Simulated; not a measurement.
Below: the site moment of Cr2AgS4, space group P2/m.

Method: LDA with U = 4.55 eV on Cr d; plane-wave spin-polarised DFT, collinear, default PAW files, self-consistent single point. Run with cutoff 420 eV, 4×8×2 k-mesh, Fermi-Dirac occupations, smearing width 0.05 eV, search for lower states off, initial order antiferro q=(0,0,1/2) +--+, supercell matrix ([1, 0, 0], [0, 1, 0], [0, 0, 2]), start orbitals matrices of the lowest run so far, PAW set soft 2, starting moments on Cr, summing to 0 μB. The program's warnings: filled band counts differ across k points. Functional: LDA with U = 4.55 eV on Cr d. The state is antiferromagnetic and need not be the lowest. The cell is a computed entry of a database, at its computed volume; whether it is the phase that this substance takes at low temperature was not checked, so the results belong to this structure alone. The program's own search for lower states was off in the run that this rests on. This state has no gap, for one spin at least. Whether the real crystal is a metal was not checked: correlation or a distortion that this level or cell lacks can open a gap in such compounds, and a U can create order in a metal.

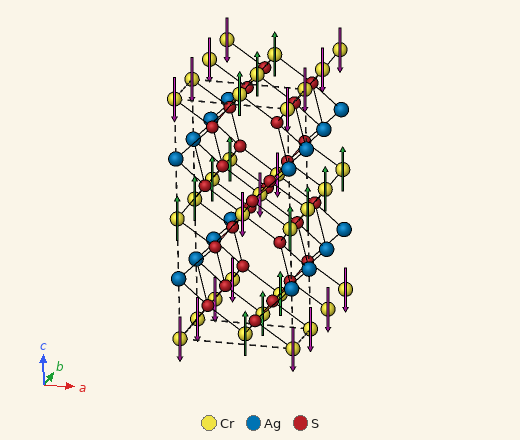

Site moment as arrows, the longest 2.91 μB. Up and down stand for the sign. Arrows give size and sign along the axis of quantisation, drawn up and down the page. The two directions have two colours. 1×3×1 cells are drawn. Some periodic images of atoms are drawn too.

**Question.** Read off the main features.

Of the site moment by atom, the largest in size is -2.91 μB, on Cr3. Opposed moments of equal size cancel, so the cell has no net moment. Symmetry leaves 5 kinds of site among the 14 atoms, and equivalent atoms carry values of equal size.

Measured cost: 20 s on 4 threads of Arm Neoverse V1, shared host (SCF, LDA+U, spin-polarised, Cr2AgS4, 14 atoms, k-mesh 4×8×2, cutoff 420 eV).

[Hosts, paths, dates, database ids (printed as entryN), source tags and the programs' standing remarks are cut or masked in the printed files.]

[Where a cell is said to come from a database of computed structures, the database is the Materials Project.]
